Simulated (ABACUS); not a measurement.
**Ba: tune calculation (part 1 of 2)**

System: Ba (P-1, 1 atom in the cell).
Method: Kohn-Sham DFT of a periodic cell, PBE, PseudoDojo NC SR 0.4.1 PBE standard, no spin polarisation (ABACUS 3.10.1).

The structure derives from an entry of the Crystallography Open Database. It belongs to a series of runs on one base structure; here: mixing_beta: 0.6.

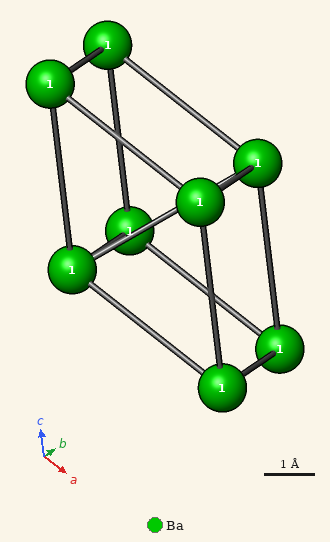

The structure as given in the input (ball-and-stick view of the cell of the calculation, seen slightly off an axis; atoms are numbered from 1 in the order of the input). Near neighbours in the crystal (not all of them lie inside the picture): Ba has 8 Ba at 4.23 to 4.48 Å.

Input:
```
INPUT_PARAMETERS
suffix              Ba
calculation         scf
basis_type          lcao
pseudo_dir          ./
orbital_dir         ./
symmetry            1
dft_functional      pbe
ecutwfc             100
pseudo_rcut         10
nspin               1
nbands              9
ks_solver           scalapack_gvx
smearing_method     gauss
smearing_sigma      0.00734986
scf_thr             1e-07
scf_nmax            60
mixing_type         broyden
mixing_beta         0.6
cal_force           1
cal_stress          1
out_mul             1
```

File STRU:
```
ATOMIC_SPECIES
Ba 137.3270 Ba.upf

NUMERICAL_ORBITAL
Ba_confined-atom_9au_4s3p3d1f.orb

LATTICE_CONSTANT
1.8897261246

LATTICE_VECTORS
-2.4131930000 2.3859470000 2.5264140000
2.3943350000 -2.4784060000 2.6000150000
2.5369640000 2.6021770000 -2.6188730000

ATOMIC_POSITIONS
Direct

Ba
0.0
1
-0.0000340000 -0.0064480000 -0.0028750000 1 1 1
```

File KPT:
```
K_POINTS
0
Gamma
6 6 6 0 0 0
```

Hardware: 4 threads of Intel Xeon (Sapphire Rapids), 192 GiB of memory available, shared host.

Launched with:
```bash
OMP_NUM_THREADS=1 mpirun -np 4 abacus > log
```

What the program printed:
```
ABACUS v3.10.1

               Atomic-orbital Based Ab-initio Computation at UStc

 ------------------------------------------------------------------------------------

 READING GENERAL INFORMATION
                           global_out_dir = OUT.Ba/
                           global_in_card = INPUT
                               pseudo_dir = ./
                              orbital_dir = ./
                                    DSIZE = 4
                                    GSIZE = 1

 READING UNITCELL INFORMATION
                                    ntype = 1
                  lattice constant (Bohr) = 1.88973
              lattice constant (Angstrom) = 1

 READING ATOM TYPE 1
                               atom label = Ba
                      L=0, number of zeta = 4
                      L=1, number of zeta = 3
                      L=2, number of zeta = 3
                      L=3, number of zeta = 1
             number of atom for this type = 1

                        TOTAL ATOM NUMBER = 1
DIRECT COORDINATES
    atom                   x                   y                   z     mag                  vx                  vy                  vz
taud_Ba1            0.9999660000        0.9935520000        0.9971250000  0.0000        0.0000000000        0.0000000000        0.0000000000

                          Volume (Bohr^3) = 425.069
                             Volume (A^3) = 62.9887

 Lattice vectors: (Cartesian coordinate: in unit of a_0)
             -2.41319            +2.38595            +2.52641
             +2.39433            -2.47841            +2.60001
             +2.53696            +2.60218            -2.61887
 Reciprocal vectors: (Cartesian coordinate: in unit of 2 pi/a_0)
          -0.00436695           +0.204268           +0.198736
            +0.203571         -0.00142209           +0.195791
            +0.197892           +0.195645         +0.00425656
 The esolver type has been set to : ksdft_lcao

                PAO radial cut off (Bohr) = 10

 Read in pseudopotential file is Ba.upf
                     pseudopotential type = NC
          exchange-correlation functional = PBE
                 nonlocal core correction = 1
                        valence electrons = 10
                                     lmax = 2
                           number of zeta = 3
                     number of projectors = 6
                           L of projector = 0
                           L of projector = 0
                           L of projector = 1
                           L of projector = 1
                           L of projector = 2
                           L of projector = 2
     initial pseudo atomic orbital number = 5

 SETUP THE ELECTRONS NUMBER
            electron number of element Ba = 10
      total electron number of element Ba = 10
            AUTOSET number of electrons:  = 10
                           occupied bands = 5
                                   NLOCAL = 35
                                   NBANDS = 9
                                   NBANDS = 9
                                   NLOCAL = 35

%%%%%%%%%%%%%%%%%%%%%%%%%%%%%%%%%%%%%%%%%%%%%%%%%%%%%%%%%%%%%%%%%%%%%%%%%%%%%%%%%%%%%%%%%%%%%%%%%%%%%%%%%%
 Warning: the number of valence electrons in pseudopotential > 2 for Ba: [Xe] 6s2
 Pseudopotentials with additional electrons can yield (more) accurate outcomes, but may be less efficient.
 If you're confident that your chosen pseudopotential is appropriate, you can safely ignore this warning.
%%%%%%%%%%%%%%%%%%%%%%%%%%%%%%%%%%%%%%%%%%%%%%%%%%%%%%%%%%%%%%%%%%%%%%%%%%%%%%%%%%%%%%%%%%%%%%%%%%%%%%%%%%

 SETUP THE PLANE WAVE BASIS
 energy cutoff for charge/potential (unit:Ry) = 400
            fft grid for charge/potential = [ 54, 54, 54 ]
                        fft grid division = [ 2, 2, 2 ]
        big fft grid for charge/potential = [ 27, 27, 27 ]
                                     nbxx = 5103
                                     nrxx = 40824

 SETUP PLANE WAVES FOR CHARGE/POTENTIAL
                    number of plane waves = 57397
                         number of sticks = 1991

 PARALLEL PW FOR CHARGE/POTENTIAL
     PROC   COLUMNS(POT)             PW
        1            498          14350
        2            497          14349
        3            498          14349
        4            498          14349
 --------------- sum -------------------
        4           1991          57397
                            number of |g| = 12568
                                  max |g| = 36.182
                                  min |g| = 0

----------- Double Check Mixing Parameters Begin ------------
mixing_type: broyden
mixing_beta: 0.6
mixing_gg0: 1
mixing_gg0_min: 0.1
mixing_ndim: 8
----------- Double Check Mixing Parameters End ------------

 LATTICE VECTORS: (CARTESIAN COORDINATE: IN UNIT OF A0)
             -2.41319            +2.38595            +2.52641
             +2.39433            -2.47841            +2.60001
             +2.53696            +2.60218            -2.61887
                       right hand lattice = 1
                                   NORM_A = 4.23072
                                   NORM_B = 4.31688
                                   NORM_C = 4.47951
                           ALPHA (DEGREE) = 111.809
                           BETA  (DEGREE) = 110.155
                           GAMMA (DEGREE) = 106.289

 The lattice vectors have been changed (STRU_SIMPLE.cif)

(for optimal symmetric configuration:)
                             BRAVAIS TYPE = 14
                     BRAVAIS LATTICE NAME = 14. Triclinic cell
                                    ibrav = 14
                                    IBRAV = 14
                                  BRAVAIS = TRICLINIC CELL
                       LATTICE CONSTANT A = 8.5897
                                B/A RATIO = 0.596912
                                C/A RATIO = 0.574279
                               COS(ALPHA) = 0.0079515
                                COS(BETA) = 0.308767
                               COS(GAMMA) = 0.908295
Original cell was already a primitive cell.
                        ROTATION MATRICES = 2
              PURE POINT GROUP OPERATIONS = 1
                   SPACE GROUP OPERATIONS = 2
                              POINT GROUP = C_1
                                       C2 = 0
                                       C3 = 0
                                       C4 = 0
                                       C6 = 0
                                       S1 = 0
                                       S3 = 0
                                       S4 = 0
                                       S6 = 0
               POINT GROUP IN SPACE GROUP = S_2

 SETUP K-POINTS
                                    nspin = 1
                   Input type of k points = Monkhorst-Pack(Gamma)
                                   nkstot = 216
                       right hand lattice = 1
(for reciprocal lattice: )
                             BRAVAIS TYPE = 14
                     BRAVAIS LATTICE NAME = 14. Triclinic cell
                                    ibrav = 14
                       right hand lattice = 1
(for k-lattice: )
                             BRAVAIS TYPE = 14
                     BRAVAIS LATTICE NAME = 14. Triclinic cell
                                    ibrav = 14
                       right hand lattice = 1
                        ROTATION MATRICES = 2
                               nkstot_ibz = 112
K-POINTS REDUCTION ACCORDING TO SYMMETRY
     IBZ    DIRECT_X    DIRECT_Y    DIRECT_Z  WEIGHT  ibz2bz
       1  0.00000000  0.00000000  0.00000000  0.0046       0
       2  0.16666667  0.00000000  0.00000000  0.0093       1
       3  0.33333333  0.00000000  0.00000000  0.0093       2
       4  0.50000000  0.00000000  0.00000000  0.0046       3
       5  0.00000000  0.16666667  0.00000000  0.0093       6
       6  0.16666667  0.16666667  0.00000000  0.0093       7
       7  0.33333333  0.16666667  0.00000000  0.0093       8
       8  0.50000000  0.16666667  0.00000000  0.0093       9
       9  0.33333333 -0.16666667  0.00000000  0.0093      10
      10 -0.16666667  0.16666667  0.00000000  0.0093      11
      11  0.00000000  0.33333333  0.00000000  0.0093      12
      12  0.16666667  0.33333333  0.00000000  0.0093      13
      13  0.33333333  0.33333333  0.00000000  0.0093      14
      14  0.50000000  0.33333333  0.00000000  0.0093      15
      15 -0.33333333  0.33333333  0.00000000  0.0093      16
      16 -0.16666667  0.33333333  0.00000000  0.0093      17
      17  0.00000000  0.50000000  0.00000000  0.0046      18
      18  0.16666667  0.50000000  0.00000000  0.0093      19
      19  0.33333333  0.50000000  0.00000000  0.0093      20
      20  0.50000000  0.50000000  0.00000000  0.0046      21
      21  0.00000000  0.00000000  0.16666667  0.0093      36
      22  0.16666667  0.00000000  0.16666667  0.0093      37
      23  0.33333333  0.00000000  0.16666667  0.0093      38
      24  0.50000000  0.00000000  0.16666667  0.0093      39
      25  0.33333333  0.00000000 -0.16666667  0.0093      40
      26 -0.16666667  0.00000000  0.16666667  0.0093      41
      27  0.00000000  0.16666667  0.16666667  0.0093      42
      28  0.16666667  0.16666667  0.16666667  0.0093      43
      29  0.33333333  0.16666667  0.16666667  0.0093      44
      30  0.50000000  0.16666667  0.16666667  0.0093      45
[... 82 further k points ...]

                               nkstot now = 112
[... K-POINTS DIRECT COORDINATES: 112 rows ...]

           k-point number in this process = 112
       minimum distributed K point number = 112
[... stars of the k points ...]

[... K-POINTS CARTESIAN COORDINATES: 112 rows ...]

[... K-POINTS DIRECT COORDINATES: 112 rows ...]

 SETUP PLANE WAVES FOR WAVE FUNCTIONS
     energy cutoff for wavefunc (unit:Ry) = 100
              fft grid for wave functions = [ 54, 54, 54 ]
                    number of plane waves = 9953
                         number of sticks = 621

 PARALLEL PW FOR WAVE FUNCTIONS
     PROC   COLUMNS(POT)             PW
        1            155           2488
        2            155           2488
        3            155           2489
        4            156           2488
 --------------- sum -------------------
        4            621           9953

 SET NONLOCAL PSEUDOPOTENTIAL PROJECTORS
 max number of nonlocal projetors among all species is 6

 -------------------------------------------
 SELF-CONSISTENT
 -------------------------------------------

 SETUP SEARCHING RADIUS FOR PROGRAM TO SEARCH ADJACENT ATOMS
                  longest orb rcut (Bohr) = 9
   longest nonlocal projector rcut (Bohr) = 2.18
                     search radius (Bohr) = 22.4
              searching radius is (Bohr)) = 22.4
         searching radius unit is (Bohr)) = 1.89
                         PeriodicBoundary = 1
                        Radius(unit:lat0) = 11.8
                                   glayer = [ 5, 5, 5 ]
                             glayer_minus = [ 4, 4, 4 ]

Find the coordinate range of the input atom(unit:lat0).
                                  min_tau = [ -26.9, -27.3, -28.5 ]
                                  max_tau = [ 31.9, 32.4, 33.5 ]
                                BoxNumber = [ 9, 9, 9 ]

 SETUP EXTENDED REAL SPACE GRID FOR GRID INTEGRATION
                          real space grid = [ 54, 54, 54 ]
                 big cell numbers in grid = [ 27, 27, 27 ]
             meshcell numbers in big cell = [ 2, 2, 2 ]
                        extended fft grid = [ 37, 37, 36 ]
                dimension of extened grid = [ 102, 102, 100 ]
                            UnitCellTotal = 125
              Atom number in sub-FFT-grid = 1
    Local orbitals number in sub-FFT-grid = 35
                                ParaV.nnr = 21060
                                 init_chg = atomic

 LCAO ALGORITHM --------------- ION=   1  ELEC=   1--------------------------------

 Density error is 0.0229448279363
----------------------------------------------------------
     Energy           Rydberg                 eV
----------------------------------------------------------
 E_KohnSham     -56.1776808619       -764.3365601473
 E_Harris       -56.2011166693       -764.6554206659
 E_Fermi        0.4336562041         5.9001953494
----------------------------------------------------------

 LCAO ALGORITHM --------------- ION=   1  ELEC=   2--------------------------------

 Density error is 0.0109066362455
----------------------------------------------------------
     Energy           Rydberg                 eV
```
